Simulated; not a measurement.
**CH₅FN₂OSi: a spread of methods and bases**

Aim: run CH₅FN₂OSi under a spread of inputs, and see what each costs and gives.

Method: the settings change from run to run; program: unnamed code, Gaussian basis.

## Step 1: The geometry

The structure was relaxed beforehand with PBE0-D4 in a triple-zeta def2 set.

SMILES `N=C[Si](N)(O)F`, 11 atoms, charge 0, spin multiplicity 1.

Atoms are counted from 1 here; the program's logs count them from 0.

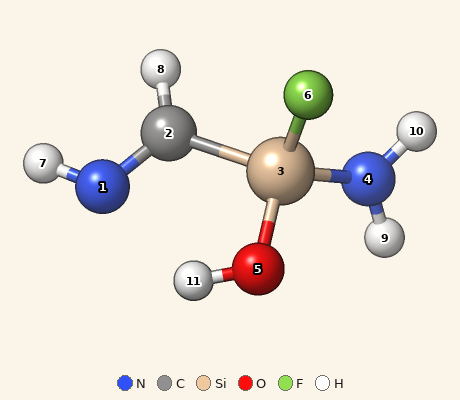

The geometry (nitrogen blue, carbon grey, silicon light orange, oxygen red, fluorine green, hydrogen white); atoms are numbered from 1 in the order of the file.

## Step 2: RPBE/aug-cc-pVDZ

Options: D3(BJ) with three-body dispersion, high accuracy.

File in.yaml:

```yaml
crystal:
  periodic: [false, false, false]
  atoms:
    - {symbol: N, position_ang: [0.007319, -1.235786, -1.699621]}
    - {symbol: C, position_ang: [0.734896, -0.734203, -0.783530]}
    - {symbol: Si, position_ang: [-0.058870, 0.657138, 0.209726]}
    - {symbol: N, position_ang: [-0.118537, 0.453597, 1.883226]}
    - {symbol: O, position_ang: [-1.553556, 0.774541, -0.410219]}
    - {symbol: F, position_ang: [0.860093, 1.936953, -0.044165]}
    - {symbol: H, position_ang: [0.477222, -1.984327, -2.211736]}
    - {symbol: H, position_ang: [1.755258, -1.095243, -0.591969]}
    - {symbol: H, position_ang: [-0.922845, 0.066953, 2.344630]}
    - {symbol: H, position_ang: [0.525826, 0.897470, 2.513157]}
    - {symbol: H, position_ang: [-1.641507, 0.205907, -1.188798]}
basis:
  gaussian: {orbitals: aug-cc-pVDZ}
hamiltonian: {xc: {name: RPBE}, dispersion: d3bjatm}
accuracy: high
```

Started as:

```sh
dft run in.yaml --threads 4 --pin off --events-out ev --progress --plain --max-ram 10444MiB
```

The log of the run:

```text
Functional definition: RPBE
  name "RPBE"
  cite "Hammer, Hansen & Nørskov, Phys. Rev. B 59, 7413 (1999) doi:10.1103/PhysRevB.59.7413"
  cite "Perdew, Burke & Ernzerhof, Phys. Rev. Lett. 77, 3865 (1996) doi:10.1103/PhysRevLett.77.3865"
  parameter kappa = 0.804
  parameter beta = 0.06672455060314922
  exchange = rpbe_x(kappa = kappa, mu = beta*pi^2/3)
  correlation = pbe_c(beta = beta)
3745 factors; integrals over basis functions are off by at most 3.3e-9 eV
mean field evaluation 1: about -16722.3746 eV, gradient 1.0e2 eV
mean field evaluation 2: about -16660.7642 eV, gradient 1.9e2 eV
mean field evaluation 4: about -16741.6223 eV, gradient 2.6e1 eV
mean field evaluation 8: about -16742.9992 eV, gradient 6.9e-1 eV
mean field evaluation 16: about -16742.9959 eV, gradient 2.1e-4 eV
mean field -16742.99594801 eV, -615.2937522791 hartree, gradient 6.2e-8 eV, S^2 0.000000; 0 other end points of the search recorded, 0 dependent functions left out
reference -16742.99595874 eV, -615.2937526735 hartree; 28, 28 occupied and 159, 159 virtual orbitals, 3745 factors
Total energy: -16744.30646814 eV, -615.3419130055 hartree
```

Run time: 9.5 s. Hardware: 4 threads of Arm Neoverse V1, shared host; peak memory 0.99 GiB.

## Step 3: B97M-V/def2-SVPD

This run has atoms shaken by 0.08 Å, a point charge of 1.00 e beside it, the search for lower states set to full.

File in.yaml:

```yaml
crystal:
  periodic: [false, false, false]
  atoms:
    - {symbol: N, position_ang: [-0.042970, -1.213739, -1.717130]}
    - {symbol: C, position_ang: [0.713426, -0.809669, -0.803373]}
    - {symbol: Si, position_ang: [-0.039757, 0.512636, 0.182469]}
    - {symbol: N, position_ang: [-0.069493, 0.507695, 1.959010]}
    - {symbol: O, position_ang: [-1.489396, 0.843082, -0.396068]}
    - {symbol: F, position_ang: [0.766869, 1.970868, 0.066728]}
    - {symbol: H, position_ang: [0.513534, -1.892730, -2.241570]}
    - {symbol: H, position_ang: [1.783364, -1.045598, -0.711610]}
    - {symbol: H, position_ang: [-0.943795, 0.088021, 2.270921]}
    - {symbol: H, position_ang: [0.515923, 0.877910, 2.500544]}
    - {symbol: H, position_ang: [-1.665220, 0.333288, -1.110806]}
basis:
  gaussian: {orbitals: def2-SVPD, point_charges: [{charge: 1.00, position_ang: [4.452, -0.855, 0.748]}]}
hamiltonian: {xc: {name: B97M-V}}
scf: {lower_state_search: full}
output: {forces: true}
```

The command is unchanged.

The log of the run, shortened:

```text
Functional definition: B97M-V
  name "B97M-V"
  cite "Mardirossian & Head-Gordon, J. Chem. Phys. 142, 074111 (2015) doi:10.1063/1.4907719"
  cite "Becke, J. Chem. Phys. 107, 8554 (1997) doi:10.1063/1.475007"
  cite "Vydrov & Van Voorhis, J. Chem. Phys. 133, 244103 (2010) doi:10.1063/1.3521275"
  # Of w^i u^j: cxij and so on, Table III.
[...]
  gx(w, u) = cx00 + cx01*u + cx02*u^2 + (cx10 + cx11*u)*w
  gss(w, u) = css00 + css02*u^2 + css10*w + (css32*w^3 + css42*w^4)*u^2
  gos(w, u) = cos00 + cos01*u + cos03*u^3 + cos10*w + cos32*w^3*u^2
[...]
      + integral(e_c_pw_mod_opposite_spin*gos(b97_w_opposite, b97_u_opposite)) + vv10(b, c)
1437 factors; their error is unknown
[...]
mean field -16728.95947949 eV, -614.7779215754 hartree, gradient 7.3e-6 eV, S^2 0.000000; 2 other end points of the search recorded, 0 dependent functions left out
[...]
Atom 1 at     0.713426    -0.809669    -0.803373 Å, force     0.569325     1.336024     0.779484 eV/Å
Atom 2 at    -0.039757     0.512636     0.182469 Å, force     0.833444     3.699268     4.107492 eV/Å
Atom 3 at    -0.069493     0.507695     1.959010 Å, force    -6.866945    -5.293662    -8.369288 eV/Å
Atom 4 at    -1.489396     0.843082    -0.396068 Å, force    -0.228067     1.792752     2.842865 eV/Å
Atom 5 at     0.766869     1.970868     0.066728 Å, force     0.586213    -1.135224    -0.627677 eV/Å
Atom 6 at     0.513534    -1.892730    -2.241570 Å, force    -0.714094    -0.168076    -0.723584 eV/Å
Atom 7 at     1.783364    -1.045598    -0.711610 Å, force     0.451886    -0.609433    -0.003604 eV/Å
Atom 8 at    -0.943795     0.088021     2.270921 Å, force     0.804661     0.385061     0.838090 eV/Å
Atom 9 at     0.515923     0.877910     2.500544 Å, force     5.648952     3.837671     5.920767 eV/Å
Atom 10 at    -1.665220     0.333288    -1.110806 Å, force    -1.466646    -2.378136    -3.733452 eV/Å
Dipole moment:    -0.120988    -0.683159    -0.139942 e Å
```

It took 12 s on 4 threads of Arm Neoverse V1, shared host; peak memory 0.35 GiB.

Largest force 12.051 eV/Å, dipole 3.40 D.

## Step 4: RPA/6-31G

Set apart from the defaults: charge -1, multiplicity 2, correlated electrons set to all.

File in.yaml:

```yaml
crystal:
  periodic: [false, false, false]
  atoms:
    - {symbol: N, position_ang: [0.007319, -1.235786, -1.699621]}
    - {symbol: C, position_ang: [0.734896, -0.734203, -0.783530]}
    - {symbol: Si, position_ang: [-0.058870, 0.657138, 0.209726]}
    - {symbol: N, position_ang: [-0.118537, 0.453597, 1.883226]}
    - {symbol: O, position_ang: [-1.553556, 0.774541, -0.410219]}
    - {symbol: F, position_ang: [0.860093, 1.936953, -0.044165]}
    - {symbol: H, position_ang: [0.477222, -1.984327, -2.211736]}
    - {symbol: H, position_ang: [1.755258, -1.095243, -0.591969]}
    - {symbol: H, position_ang: [-0.922845, 0.066953, 2.344630]}
    - {symbol: H, position_ang: [0.525826, 0.897470, 2.513157]}
    - {symbol: H, position_ang: [-1.641507, 0.205907, -1.188798]}
basis:
  gaussian: {orbitals: 6-31G}
total_charge: -1
magnetization: {spin_polarized: true, initial_magnetization: 1}
hamiltonian: {xc: {name: HF}}
correlation: {method: rpa, electrons: all}
```

The command is unchanged.

The log of the run:

```text
Functional definition: HF
  name "HF"
  cite "Fock, Z. Phys. 61, 126 (1930) doi:10.1007/BF01340294"
  parent pbe
  exchange = exact_x
  correlation = 0
841 factors; integrals over basis functions are off by at most 2.3e-4 eV
mean field evaluation 1: about -16671.0256 eV, gradient 2.5e1 eV
mean field evaluation 2: about -16671.0393 eV, gradient 2.5e1 eV
mean field evaluation 4: about -16674.1428 eV, gradient 2.5e0 eV
mean field evaluation 8: about -16674.2141 eV, gradient 2.7e-1 eV
mean field -16674.21668174 eV, -612.7661608640 hartree, gradient 1.7e-6 eV, S^2 0.760941; 0 other end points of the search recorded, 0 dependent functions left out
reference -16674.21668174 eV, -612.7661608640 hartree; 29, 28 occupied and 39, 40 virtual orbitals, 841 factors
Total energy: -16691.41280647 eV, -613.3981067917 hartree
```

Wall time 0.8 s (4 threads of Arm Neoverse V1, shared host).

⟨S²⟩ 0.761.

## Step 5: PBEsol/def2-mTZVPP

This run has D3(BJ) with three-body dispersion.

Edit in.yaml of step 4 so:

```diff
@@ -15,6 +15,4 @@
 basis:
-  gaussian: {orbitals: 6-31G}
-total_charge: -1
-magnetization: {spin_polarized: true, initial_magnetization: 1}
-hamiltonian: {xc: {name: HF}}
-correlation: {method: rpa, electrons: all}
+  gaussian: {orbitals: def2-mTZVPP}
+hamiltonian: {xc: {name: PBEsol}, dispersion: d3bjatm}
+output: {forces: true}
```

The command is unchanged.

The log of the run, shortened:

```text
Functional definition: PBEsol
  name "PBEsol"
  cite "Perdew et al., Phys. Rev. Lett. 100, 136406 (2008) doi:10.1103/PhysRevLett.100.136406"
  cite "Perdew, Burke & Ernzerhof, Phys. Rev. Lett. 77, 3865 (1996) doi:10.1103/PhysRevLett.77.3865"
  parent pbesol
[...]
1329 factors; their error is unknown
[...]
mean field -16688.48529332 eV, -613.2905226680 hartree, gradient 6.8e-5 eV, S^2 0.000000; 0 other end points of the search recorded, 0 dependent functions left out
[...]
reference -16688.48532693 eV, -613.2905239032 hartree; 28, 28 occupied and 139, 139 virtual orbitals, 1329 factors
Total energy: -16688.57739855 eV, -613.2939074725 hartree
Atom 0 at     0.007319    -1.235786    -1.699621 Å, force    -0.687274     0.126173    -0.254624 eV/Å
Atom 1 at     0.734896    -0.734203    -0.783530 Å, force     0.121642     0.319553     0.387739 eV/Å
Atom 2 at    -0.058870     0.657138     0.209726 Å, force     0.119359    -0.421360    -0.069693 eV/Å
Atom 3 at    -0.118537     0.453597     1.883226 Å, force     0.054865    -0.072927    -0.184148 eV/Å
Atom 4 at    -1.553556     0.774541    -0.410219 Å, force    -0.450843     0.465003     0.404767 eV/Å
Atom 5 at     0.860093     1.936953    -0.044165 Å, force     0.379777     0.523856    -0.071041 eV/Å
Atom 6 at     0.477222    -1.984327    -2.211736 Å, force     0.207082    -0.386550    -0.275115 eV/Å
Atom 7 at     1.755258    -1.095243    -0.591969 Å, force     0.369929    -0.115660     0.086414 eV/Å
Atom 8 at    -0.922845     0.066953     2.344630 Å, force    -0.428668    -0.201354     0.245722 eV/Å
Atom 9 at     0.525826     0.897470     2.513157 Å, force     0.341496     0.240622     0.333164 eV/Å
Atom 10 at    -1.641507     0.205907    -1.188798 Å, force    -0.027367    -0.477357    -0.603184 eV/Å
Dipole moment:     0.272052    -0.456560     0.250706 e Å
```

Wall time 1.8 s (4 threads of Arm Neoverse V1, shared host).

Largest force 0.770 eV/Å, dipole 2.82 D.

## Step 6: B2GP-PLYP/cc-pVDZ

Set apart from the defaults: charge +1, multiplicity 2, a point charge of -1.00 e beside it, high accuracy.

Edit in.yaml of step 5 so:

```diff
@@ -15,4 +15,7 @@
 basis:
-  gaussian: {orbitals: def2-mTZVPP}
-hamiltonian: {xc: {name: PBEsol}, dispersion: d3bjatm}
+  gaussian: {orbitals: cc-pVDZ, point_charges: [{charge: -1.00, position_ang: [6.238, 0.674, -0.522]}]}
+total_charge: 1
+magnetization: {spin_polarized: true, initial_magnetization: 1}
+hamiltonian: {xc: {name: B2GP-PLYP}}
+accuracy: high
 output: {forces: true}
```

The command is unchanged.

The log of the run, shortened:

```text
Functional definition: B2GP-PLYP
  name "B2GP-PLYP"
  cite "Karton, Tarnopolsky, Lamère, Schatz & Martin, J. Phys. Chem. A 112, 12868 (2008) doi:10.1021/jp801805p"
  cite "Becke, Phys. Rev. A 38, 3098 (1988) doi:10.1103/PhysRevA.38.3098"
  cite "Lee, Yang & Parr, Phys. Rev. B 37, 785 (1988) doi:10.1103/PhysRevB.37.785"
[...]
2634 factors; integrals over basis functions are off by at most 3.5e-9 eV
[...]
mean field -16711.01895283 eV, -614.1186193811 hartree, gradient 3.7e-8 eV, S^2 0.773726; 10 other end points of the search recorded, 0 dependent functions left out
10 core orbitals not correlated: weight in the atoms' cores, before any rotation towards them, 1.000 or more for the frozen orbitals, at most 0.000 for the correlated occupied ones
reference -16711.01897237 eV, -614.1186200992 hartree; 18, 17 occupied and 85, 86 virtual orbitals, 2634 factors
[...]
Atom 1 at     0.734896    -0.734203    -0.783530 Å, force    -1.404771    -3.130333    -4.016962 eV/Å
Atom 2 at    -0.058870     0.657138     0.209726 Å, force    -1.098217     2.847781     3.187382 eV/Å
Atom 3 at    -0.118537     0.453597     1.883226 Å, force    -0.307856    -0.000342    -1.411257 eV/Å
Atom 4 at    -1.553556     0.774541    -0.410219 Å, force    -0.468928    -0.569522    -0.580897 eV/Å
Atom 5 at     0.860093     1.936953    -0.044165 Å, force     0.758054     0.278861    -0.616430 eV/Å
Atom 6 at     0.477222    -1.984327    -2.211736 Å, force    -0.264449    -0.245779    -1.485938 eV/Å
Atom 7 at     1.755258    -1.095243    -0.591969 Å, force     0.593031     0.144393     0.648363 eV/Å
Atom 8 at    -0.922845     0.066953     2.344630 Å, force    -0.179833    -0.462174     0.190001 eV/Å
Atom 9 at     0.525826     0.897470     2.513157 Å, force     0.595055    -0.075697     0.252324 eV/Å
Atom 10 at    -1.641507     0.205907    -1.188798 Å, force    -0.429550     0.169363    -0.125909 eV/Å
Dipole moment:     0.640394    -1.290283    -0.226145 e Å
```

Wall time 54 s (4 threads of Arm Neoverse V1, shared host); peak memory 0.98 GiB.

Largest force 5.283 eV/Å, ⟨S²⟩ 0.774.

(Part 1 of 2 ends here.)
